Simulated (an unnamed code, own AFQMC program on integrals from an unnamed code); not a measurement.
# BC+ (singlet): AFQMC on the coupled-cluster ladder at distance B1–C2 = 2.144 Å, cc-pVDZ

How near does AFQMC come to the top of the ladder for BC+ (singlet)?

Program: unnamed code, Gaussian basis, and an in-house AFQMC program on its integrals; all values are calculated. Level of theory: cc-pVDZ, frozen cores. These are calculated values, not measurements.

Plan: Full CI; PBE (unrestricted); CCSD(T) on RHF; Full CI in the symmetry of the determinant; r2SCAN (unrestricted); PBE0 (unrestricted); B3LYP (unrestricted); wB97M-V (unrestricted); B2PLYP (unrestricted); Full CI; CCSDT(Q) on RHF; CCSDTQ on RHF; Phaseless AFQMC, CISD trial on RHF; Free-projection AFQMC, CISD trial on RHF; UHF; CCSD(T) on UHF; Full CI; Full CI (triplet); CCSDT(Q) on UHF; CCSDTQ on UHF; Phaseless AFQMC, CISD trial on UHF.

8 further runs of the same task are left out: 8 that didn't finish. Runs told in other sessions of the task aren't counted.

## 1. What is computed

The geometry derives from a PBE0/def2-TZVP stationary point (not a proven minimum). One bond is set to the value named and the two fragments are kept rigid.

2 atoms, charge 1, spin multiplicity 1.

Atoms are counted from 1 here; the program's logs count them from 0.

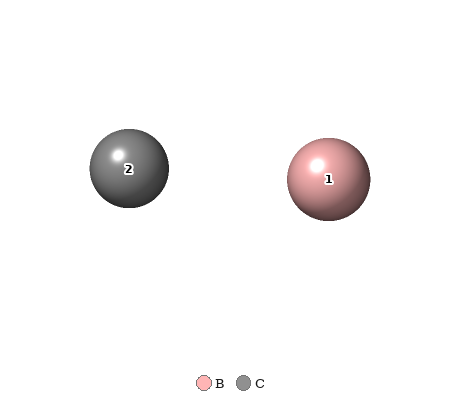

The geometry (boron pink, carbon grey); atoms are numbered from 1 in the order of the file.

Coordinates:

```xyz
2
CB
B     0.00000    0.00000    0.00000
C     0.00000    0.00000    2.14400
```

## 2. Full CI

File in.yaml:

```yaml
crystal:
  periodic: [false, false, false]
  atoms:
    - {symbol: B, position_ang: [0.000000, 0.000000, 0.000000]}
    - {symbol: C, position_ang: [0.000000, 0.000000, 2.144000]}
basis:
  gaussian: {orbitals: cc-pVDZ}
total_charge: 1
correlation: {method: fci, electrons: outside_noble_gas}
```

Command:

```sh
dft run in.yaml --threads 1 --pin off --events-out ev --progress --plain --max-ram 24576MiB --backend cuda --devices 0, --max-vram 18GiB
```

The program printed (excerpt; [...] marks lines left out):

```text
Functional definition: HF
  name "HF"
  cite "Fock, Z. Phys. 61, 126 (1930) doi:10.1007/BF01340294"
  parent pbe
[...]
491 factors; integrals over basis functions are off by at most 1.8e-7 eV
[...]
mean field -1683.87561778 eV, -61.8812875816 hartree, gradient 7.6e-7 eV, S^2 0.000000; 5 other end points of the search recorded, 0 dependent functions left out; unrestricted orbitals would lower it
[...]
determinant -1683.87561778 eV, -61.8812875816 hartree, with singles and doubles -1688.39956680 eV, -62.0475396415 hartree
determinant -1682.54182844 eV, -61.8322717274 hartree, with singles and doubles -1687.51225041 eV, -62.0149313655 hartree
unrestricted determinant -1685.37058275 eV, -61.9362265310 hartree, S^2 1.1249
2 core orbitals not correlated: weight in the atoms' cores, before any rotation towards them, 1.000 or more for the frozen orbitals, at most 0.000 for the correlated occupied ones
reference -1683.87561778 eV, -61.8812875816 hartree; 3, 3 occupied and 23, 23 virtual orbitals, 491 factors
state -1688.72094368 eV, -62.0593500241 hartree
Total energy: -1688.72094368 eV, -62.0593500241 hartree
```

Wall time 4.8 s (1 × NVIDIA H100 80GB HBM3 with 1 thread of AMD EPYC 7R13 (Zen 3), shared host); peak host memory 1.5 GiB.

From the report: 1,689,856 determinants, symmetry B2.

## 3. PBE (unrestricted)

in.yaml: that of step 2 with these lines changed.

```diff
@@ -8,2 +8,4 @@
 total_charge: 1
-correlation: {method: fci, electrons: outside_noble_gas}
+magnetization: {spin_polarized: true, initial_magnetization: 0}
+hamiltonian: {xc: {name: PBE}}
+output: {orbitals: {seedname: orbitals}}
```

Command:

```sh
dft run in.yaml --threads 1 --pin off --events-out ev --progress --plain --max-ram 8192MiB --backend cpu
```

The program printed (excerpt; [...] marks lines left out):

```text
Functional definition: PBE
  name "PBE"
  cite "Perdew, Burke & Ernzerhof, Phys. Rev. Lett. 77, 3865 (1996) doi:10.1103/PhysRevLett.77.3865"
  parent pbe
[...]
334 factors; their error is unknown
[...]
mean field -1690.85867138 eV, -62.1379100680 hartree, gradient 5.1e-6 eV, S^2 1.018476; 15 other end points of the search recorded, 0 dependent functions left out
reference -1690.85869677 eV, -62.1379110010 hartree; 5, 5 occupied and 23, 23 virtual orbitals, 334 factors
Total energy: -1690.85869677 eV, -62.1379110010 hartree
```

Wall time 2.6 s (1 thread of AMD EPYC 7R13 (Zen 3), shared host); peak memory 1.5 GiB.

From the report: ⟨S²⟩ of the determinant 1.018 (pure singlet: 0.00). The determinant of PBE (⟨S²⟩ 1.02) is far from a pure spin state, so its energy mixes those of several spin states; that is harmless only where they are near-degenerate.

## 4. CCSD(T) on RHF

File in.yaml:

```yaml
crystal:
  periodic: [false, false, false]
  atoms:
    - {symbol: B, position_ang: [0.000000, 0.000000, 0.000000]}
    - {symbol: C, position_ang: [0.000000, 0.000000, 2.144000]}
basis:
  gaussian: {orbitals: cc-pVDZ}
total_charge: 1
magnetization: {spin_polarized: false}
correlation: {method: ccsd_t, electrons: outside_noble_gas, hamiltonian_folder: ham}
```

Command:

```sh
dft run in.yaml --threads 1 --pin off --events-out ev --progress --plain --max-ram 24576MiB --backend cuda --devices 0, --max-vram 18GiB
```

The program printed (excerpt; [...] marks lines left out):

```text
Functional definition: HF
  name "HF"
  cite "Fock, Z. Phys. 61, 126 (1930) doi:10.1007/BF01340294"
  parent pbe
[...]
266 factors; integrals over basis functions are off by at most 1.5e-3 eV
[...]
mean field -1683.87561854 eV, -61.8812876093 hartree, gradient 7.0e-7 eV, S^2 0.000000; 5 other end points of the search recorded, 0 dependent functions left out; unrestricted orbitals would lower it
[...]
reference -1683.87561854 eV, -61.8812876093 hartree; 3, 3 occupied and 23, 23 virtual orbitals, 266 factors
second order -2.99546528 eV of doubles, -0.00000000 eV of singles
cycle   1  -4.52344219 eV  change    4.9e-4 eV  update   4.9e-3
[...]
cycle  11  -4.53216384 eV  change   -1.9e-6 eV  update   3.4e-6
perturbative correction -0.11972956 eV, -0.0043999801 hartree
Total energy: -1688.52751194 eV, -62.0522415386 hartree
```

Wall time 3.5 s (1 × NVIDIA H100 80GB HBM3 with 1 thread of AMD EPYC 7R13 (Zen 3), shared host); peak host memory 1.5 GiB.

From the report: correlation -4.6519 eV; T1 0.019; largest double amplitude 0.12.

This run also writes the integrals to the folder ham.

## 5. Full CI in the symmetry of the determinant

File in.yaml:

```yaml
crystal:
  periodic: [false, false, false]
  atoms:
    - {symbol: B, position_ang: [0.000000, 0.000000, 0.000000]}
    - {symbol: C, position_ang: [0.000000, 0.000000, 2.144000]}
basis:
  gaussian: {orbitals: cc-pVDZ, occupation: {up: {"A1": 5}, down: {"A1": 5}}}
total_charge: 1
correlation: {method: fci, electrons: outside_noble_gas}
```

Launched as before.

The program printed (excerpt; [...] marks lines left out):

```text
Functional definition: HF
  name "HF"
  cite "Fock, Z. Phys. 61, 126 (1930) doi:10.1007/BF01340294"
  parent pbe
[...]
491 factors; integrals over basis functions are off by at most 1.8e-7 eV
[...]
mean field -1683.87561778 eV, -61.8812875816 hartree, gradient 8.4e-7 eV, S^2 0.000000; 0 other end points of the search recorded, 0 dependent functions left out; unrestricted orbitals would lower it
[...]
unrestricted determinant -1685.37058276 eV, -61.9362265313 hartree, S^2 1.1248
2 core orbitals not correlated: weight in the atoms' cores, before any rotation towards them, 1.000 or more for the frozen orbitals, at most 0.000 for the correlated occupied ones
reference -1683.87561778 eV, -61.8812875816 hartree; 3, 3 occupied and 23, 23 virtual orbitals, 491 factors
state -1688.59886659 eV, -62.0548637737 hartree
Total energy: -1688.59886659 eV, -62.0548637737 hartree
```

Wall time 3.4 s (1 × NVIDIA H100 80GB HBM3 with 1 thread of AMD EPYC 7R13 (Zen 3), shared host); peak host memory 1.5 GiB.

From the report: 1,690,944 determinants, symmetry A1.

## 6. r2SCAN (unrestricted)

File in.yaml:

```yaml
crystal:
  periodic: [false, false, false]
  atoms:
    - {symbol: B, position_ang: [0.000000, 0.000000, 0.000000]}
    - {symbol: C, position_ang: [0.000000, 0.000000, 2.144000]}
basis:
  gaussian: {orbitals: cc-pVDZ}
total_charge: 1
magnetization: {spin_polarized: true, initial_magnetization: 0}
hamiltonian: {xc: {name: r2SCAN}}
```

Command:

```sh
dft run in.yaml --threads 1 --pin off --events-out ev --progress --plain --max-ram 8192MiB --backend cpu
```

The program printed (excerpt; [...] marks lines left out):

```text
Functional definition: r2SCAN
  name "r2SCAN"
  cite "Furness, Kaplan, Ning, Perdew & Sun, J. Phys. Chem. Lett. 11, 8208 (2020) doi:10.1021/acs.jpclett.0c02405"
  cite "Furness, Kaplan, Ning, Perdew & Sun, J. Phys. Chem. Lett. 11, 9248 (2020) doi:10.1021/acs.jpclett.0c03077"
  parent r2scan
[...]
334 factors; their error is unknown
[...]
mean field -1692.22107736 eV, -62.1879775644 hartree, gradient 7.1e-6 eV, S^2 1.040933; 12 other end points of the search recorded, 0 dependent functions left out
reference -1692.22108523 eV, -62.1879778535 hartree; 5, 5 occupied and 23, 23 virtual orbitals, 334 factors
Total energy: -1692.22108523 eV, -62.1879778535 hartree
```

Wall time 6 s (1 thread of AMD EPYC 7R13 (Zen 3), shared host); peak memory 1.5 GiB.

From the report: ⟨S²⟩ of the determinant 1.041 (pure singlet: 0.00). The determinant of r2SCAN (⟨S²⟩ 1.04) is far from a pure spin state, so its energy mixes those of several spin states; that is harmless only where they are near-degenerate.

## 7. PBE0 (unrestricted)

in.yaml: that of step 6 with these lines changed.

```diff
@@ -9,2 +9,3 @@
 magnetization: {spin_polarized: true, initial_magnetization: 0}
-hamiltonian: {xc: {name: r2SCAN}}
+hamiltonian: {xc: {name: PBE0}}
+output: {orbitals: {seedname: orbitals}}
```

Same command.

The program printed (excerpt; [...] marks lines left out):

```text
Functional definition: PBE0
  name "PBE0"
  cite "Adamo & Barone, J. Chem. Phys. 110, 6158 (1999) doi:10.1063/1.478522"
  cite "Perdew, Burke & Ernzerhof, Phys. Rev. Lett. 77, 3865 (1996) doi:10.1103/PhysRevLett.77.3865"
  parent pbe
[...]
266 factors; integrals over basis functions are off by at most 1.5e-3 eV
[...]
mean field -1691.08178830 eV, -62.1461094635 hartree, gradient 5.4e-6 eV, S^2 1.035693; 6 other end points of the search recorded, 0 dependent functions left out
reference -1691.08180768 eV, -62.1461101759 hartree; 5, 5 occupied and 23, 23 virtual orbitals, 266 factors
Total energy: -1691.08180768 eV, -62.1461101759 hartree
```

It took 1 s on 1 thread of AMD EPYC 7R13 (Zen 3), shared host; peak memory 1.5 GiB.

From the report: ⟨S²⟩ of the determinant 1.036 (pure singlet: 0.00). The determinant of PBE0 (⟨S²⟩ 1.04) is far from a pure spin state, so its energy mixes those of several spin states; that is harmless only where they are near-degenerate.

## 8. B3LYP (unrestricted)

in.yaml: that of step 7 with these lines changed.

```diff
@@ -9,3 +9,2 @@
 magnetization: {spin_polarized: true, initial_magnetization: 0}
-hamiltonian: {xc: {name: PBE0}}
-output: {orbitals: {seedname: orbitals}}
+hamiltonian: {xc: {name: B3LYP}}
```

The command is unchanged.

The program printed (excerpt; [...] marks lines left out):

```text
Functional definition: B3LYP
  name "B3LYP"
  cite "Stephens, Devlin, Chabalowski & Frisch, J. Phys. Chem. 98, 11623 (1994) doi:10.1021/j100096a001"
  cite "Becke, Phys. Rev. A 38, 3098 (1988) doi:10.1103/PhysRevA.38.3098"
  cite "Lee, Yang & Parr, Phys. Rev. B 37, 785 (1988) doi:10.1103/PhysRevB.37.785"
  cite "Vosko, Wilk & Nusair, Can. J. Phys. 58, 1200 (1980) doi:10.1139/p80-159"
[...]
266 factors; integrals over basis functions are off by at most 1.5e-3 eV
[...]
mean field -1693.65104935 eV, -62.2405280659 hartree, gradient 6.8e-6 eV, S^2 1.027944; 7 other end points of the search recorded, 0 dependent functions left out
reference -1693.65122134 eV, -62.2405343861 hartree; 5, 5 occupied and 23, 23 virtual orbitals, 266 factors
Total energy: -1693.65122134 eV, -62.2405343861 hartree
```

It took 1 s on 1 thread of AMD EPYC 7R13 (Zen 3), shared host; peak memory 1.5 GiB.

From the report: ⟨S²⟩ of the determinant 1.028 (pure singlet: 0.00). The determinant of B3LYP (⟨S²⟩ 1.03) is far from a pure spin state, so its energy mixes those of several spin states; that is harmless only where they are near-degenerate.

## 9. wB97M-V (unrestricted)

in.yaml: that of step 8 with these lines changed.

```diff
@@ -9,2 +9,3 @@
 magnetization: {spin_polarized: true, initial_magnetization: 0}
-hamiltonian: {xc: {name: B3LYP}}
+hamiltonian: {xc: {name: wB97M-V}}
+output: {orbitals: {seedname: orbitals}}
```

The command is unchanged.

The program printed (excerpt; [...] marks lines left out):

```text
Functional definition: wB97M-V
  name "wB97M-V"
  cite "Mardirossian & Head-Gordon, J. Chem. Phys. 144, 214110 (2016) doi:10.1063/1.4952647"
  cite "Becke, J. Chem. Phys. 107, 8554 (1997) doi:10.1063/1.475007"
  cite "Vydrov & Van Voorhis, J. Chem. Phys. 133, 244103 (2010) doi:10.1063/1.3521275"
  # Of w^i u^j: cxij and so on, Table III.
[...]
  gx(w, u) = 1 - cx + cx01*u + cx10*w
[...]
266 factors; integrals over basis functions are off by at most 1.5e-3 eV
85 factors; integrals over basis functions are off by at most 4.4e-5 eV
[...]
mean field -1692.90924240 eV, -62.2132671629 hartree, gradient 3.1e-6 eV, S^2 1.016563; 7 other end points of the search recorded, 0 dependent functions left out
reference -1692.90926918 eV, -62.2132681474 hartree; 5, 5 occupied and 23, 23 virtual orbitals, 266 factors
Total energy: -1692.90926918 eV, -62.2132681474 hartree
```

Run time: 3 s. Hardware: 1 thread of AMD EPYC 7R13 (Zen 3), shared host; peak memory 1.5 GiB.

From the report: ⟨S²⟩ of the determinant 1.017 (pure singlet: 0.00). The determinant of wB97M-V (⟨S²⟩ 1.02) is far from a pure spin state, so its energy mixes those of several spin states; that is harmless only where they are near-degenerate.

## 10. B2PLYP (unrestricted)

in.yaml: that of step 9 with these lines changed.

```diff
@@ -9,3 +9,3 @@
 magnetization: {spin_polarized: true, initial_magnetization: 0}
-hamiltonian: {xc: {name: wB97M-V}}
-output: {orbitals: {seedname: orbitals}}
+hamiltonian: {xc: {name: B2PLYP}}
+correlation: {electrons: outside_noble_gas}
```

Launched as before.

The program printed (excerpt; [...] marks lines left out):

```text
Functional definition: B2PLYP
  name "B2PLYP"
  cite "Grimme, J. Chem. Phys. 124, 034108 (2006) doi:10.1063/1.2148954"
  cite "Becke, Phys. Rev. A 38, 3098 (1988) doi:10.1103/PhysRevA.38.3098"
  cite "Lee, Yang & Parr, Phys. Rev. B 37, 785 (1988) doi:10.1103/PhysRevB.37.785"
[...]
266 factors; integrals over basis functions are off by at most 1.5e-3 eV
[...]
mean field -1690.92024921 eV, -62.1401730117 hartree, gradient 2.4e-6 eV, S^2 1.060213; 14 other end points of the search recorded, 0 dependent functions left out
2 core orbitals not correlated: weight in the atoms' cores, before any rotation towards them, 1.000 or more for the frozen orbitals, at most 0.000 for the correlated occupied ones
reference -1690.92035881 eV, -62.1401770394 hartree; 3, 3 occupied and 23, 23 virtual orbitals, 266 factors
second order -3.26142743 eV of doubles, -0.00000000 eV of singles
Total energy: -1691.80094422 eV, -62.1725379562 hartree
```

It took 1.8 s on 1 thread of AMD EPYC 7R13 (Zen 3), shared host; peak memory 1.5 GiB.

From the report: ⟨S²⟩ of the determinant 1.060 (pure singlet: 0.00). The determinant of B2PLYP (⟨S²⟩ 1.06) is far from a pure spin state, so its energy mixes those of several spin states; that is harmless only where they are near-degenerate.

## 11. Full CI

File in.yaml:

```yaml
hamiltonian:
  integrals:
    folder: ../ham
correlation: {method: fci}
```

Command:

```sh
dft run in.yaml --threads 1 --pin off --events-out ev --progress --plain --max-ram 24576MiB --backend cuda --devices 0, --max-vram 18GiB
```

The program printed:

```text
Functional definition: HF
  name "HF"
  cite "Fock, Z. Phys. 61, 126 (1930) doi:10.1007/BF01340294"
  parent pbe
  exchange = exact_x
  correlation = 0
reference -1683.87561854 eV, -61.8812876093 hartree; 3, 3 occupied and 23, 23 virtual orbitals, 266 factors
state -1688.72092613 eV, -62.0593493793 hartree
Total energy: -1688.72092613 eV, -62.0593493793 hartree
```

It took 9 s on 1 × NVIDIA H100 80GB HBM3 with 1 thread of AMD EPYC 7R13 (Zen 3), shared host; peak host memory 1.5 GiB.

From the report: 1,689,856 determinants.

## 12. CCSDT(Q) on RHF

File in.yaml:

```yaml
crystal:
  periodic: [false, false, false]
  atoms:
    - {symbol: B, position_ang: [0.000000, 0.000000, 0.000000]}
    - {symbol: C, position_ang: [0.000000, 0.000000, 2.144000]}
basis:
  gaussian: {orbitals: cc-pVDZ}
total_charge: 1
magnetization: {spin_polarized: false}
correlation: {method: ccsdt_q, electrons: outside_noble_gas}
```

Launched as before.

The program printed (excerpt; [...] marks lines left out):

```text
Functional definition: HF
  name "HF"
  cite "Fock, Z. Phys. 61, 126 (1930) doi:10.1007/BF01340294"
  parent pbe
[...]
491 factors; integrals over basis functions are off by at most 1.8e-7 eV
[...]
mean field -1683.87561778 eV, -61.8812875816 hartree, gradient 7.6e-7 eV, S^2 0.000000; 5 other end points of the search recorded, 0 dependent functions left out; unrestricted orbitals would lower it
[...]
reference -1683.87561778 eV, -61.8812875816 hartree; 3, 3 occupied and 23, 23 virtual orbitals, 491 factors
second order -2.99549062 eV of doubles, -0.00000000 eV of singles
cycle   1  -3.84692664 eV  change   -8.5e-1 eV  update   1.0e-1
[...]
cycle  28  -4.69225006 eV  change    7.2e-8 eV  update   3.9e-7
perturbative correction -0.01743903 eV, -0.0006408724 hartree
Total energy: -1688.58530687 eV, -62.0543654633 hartree
```

Wall time 5.5 s (1 × NVIDIA H100 80GB HBM3 with 1 thread of AMD EPYC 7R13 (Zen 3), shared host); peak host memory 1.5 GiB.

From the report: correlation -4.7097 eV; T1 0.019; largest double amplitude 0.18.

## 13. CCSDTQ on RHF

in.yaml: that of step 12 with these lines changed.

```diff
@@ -9,2 +9,2 @@
 magnetization: {spin_polarized: false}
-correlation: {method: ccsdt_q, electrons: outside_noble_gas}
+correlation: {method: ccsdtq, electrons: outside_noble_gas}
```

Same command.

The program printed (excerpt; [...] marks lines left out):

```text
Functional definition: HF
  name "HF"
  cite "Fock, Z. Phys. 61, 126 (1930) doi:10.1007/BF01340294"
  parent pbe
[...]
491 factors; integrals over basis functions are off by at most 1.8e-7 eV
[...]
mean field -1683.87561778 eV, -61.8812875816 hartree, gradient 7.6e-7 eV, S^2 0.000000; 5 other end points of the search recorded, 0 dependent functions left out; unrestricted orbitals would lower it
[...]
2 core orbitals not correlated: weight in the atoms' cores, before any rotation towards them, 1.000 or more for the frozen orbitals, at most 0.000 for the correlated occupied ones
reference -1683.87561778 eV, -61.8812875816 hartree; 3, 3 occupied and 23, 23 virtual orbitals, 491 factors
second order -2.99549062 eV of doubles, -0.00000000 eV of singles
cycle   1  -3.84692664 eV  change   -8.5e-1 eV  update   1.0e-1
[...]
cycle  34  -4.72196273 eV  change   -3.0e-7 eV  update   1.9e-7
Total energy: -1688.59758051 eV, -62.0548165113 hartree
```

It took 6 s on 1 × NVIDIA H100 80GB HBM3 with 1 thread of AMD EPYC 7R13 (Zen 3), shared host; peak host memory 1.5 GiB.

From the report: correlation -4.7220 eV; T1 0.019; largest double amplitude 0.21.

## 14. Phaseless AFQMC, CISD trial on RHF

It reads the integrals that the CCSD(T) run on this determinant wrote.

Command:

```sh
afqmc ham --method phaseless --trial cisd --walkers 4000 --populations 20 --least-time 60 --time-step 0.005 --steps-per-block 50 --equilibration-blocks 40 --max-blocks 4000 --target-error 0.00029 --factor-cut 1e-05 --seed 6610 --release-times 0.24,0.51,0.99,1.62,2.4 --release-step 0.03 --release-every 3 --taylor-order 6
```

The program printed:

```text
orbitals 26  electrons 3 3  factors 174 of 266
reference energy -61.88128761 Eh
CCSD correlation -0.16655346 Eh in 16 cycles, weight of the determinant in the CISD state 0.8280
energy of the start -62.047846 Eh
 block  time / (1/Eh)  mean weight  energy / Eh
     1     0.250  1.0000  -62.045881
     2     0.500  0.9999  -62.045974
     3     0.750  1.0000  -62.046667
     4     1.000  1.0000  -62.047499
     5     1.250  0.9998  -62.048080
     6     1.500  0.9998  -62.048577
     7     1.750  0.9999  -62.049361
     8     2.000  0.9999  -62.049794
     9     2.250  1.0001  -62.050541
    10     2.500  1.0000  -62.050833
    11     2.750  0.9999  -62.051291
    13     3.250  0.9998  -62.051211
    15     3.750  1.0000  -62.051589
    17     4.250  1.0003  -62.051672
    19     4.750  0.9999  -62.052112
    21     5.250  0.9997  -62.052718
    23     5.750  0.9998  -62.052141
    25     6.250  0.9999  -62.051740
    27     6.750  1.0000  -62.052884
    29     7.250  1.0001  -62.052081
    31     7.750  1.0000  -62.051430
    33     8.250  1.0002  -62.052903
    35     8.750  1.0000  -62.053569
    37     9.250  1.0001  -62.051892
    39     9.750  1.0002  -62.052838
    41    10.250  0.9998  -62.053974
    43    10.750  1.0000  -62.052566
    45    11.250  1.0000  -62.052706
    47    11.750  0.9999  -62.053343
    49    12.250  1.0005  -62.052896
    51    12.750  1.0003  -62.053892
    53    13.250  0.9999  -62.052541
    55    13.750  0.9997  -62.053822
    57    14.250  1.0002  -62.052602
    59    14.750  1.0002  -62.052260
    61    15.250  1.0004  -62.052297
    63    15.750  0.9995  -62.052836
    65    16.250  0.9999  -62.052404
    67    16.750  0.9995  -62.054184
    69    17.250  1.0002  -62.053176
    71    17.750  0.9997  -62.054274
    73    18.250  0.9998  -62.054391
    75    18.750  1.0001  -62.052719
    77    19.250  0.9999  -62.052439
    79    19.750  1.0005  -62.052182
    81    20.250  1.0001  -62.051767
    83    20.750  0.9997  -62.053871
    85    21.250  1.0002  -62.053991
    87    21.750  1.0002  -62.053016
    89    22.250  1.0004  -62.053820
error from the spread of 20 populations
released: time / (1/Eh)  energy / Eh  error  mean overlap
  0.24  -62.053568  0.000217  0.9993
  0.51  -62.053860  0.000201  0.9983
  0.99  -62.054220  0.000249  0.9956
  1.62  -62.054515  0.000271  0.9959
  2.40  -62.054653  0.000337  0.9938
energy -62.053148 +/- 0.000210 Eh
```

Hardware: 1 × NVIDIA H100 80GB HBM3 with 2 threads of AMD EPYC 7R13 (Zen 3), shared host.

Energy -1688.5522 ± 0.0057 eV. Caveats: constraint bias not in the error.

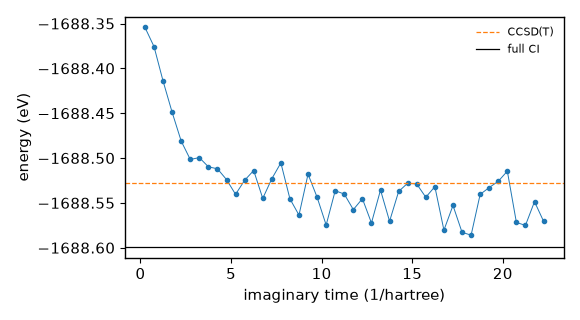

Block energies along the walk.

[end of part 1 of 2]
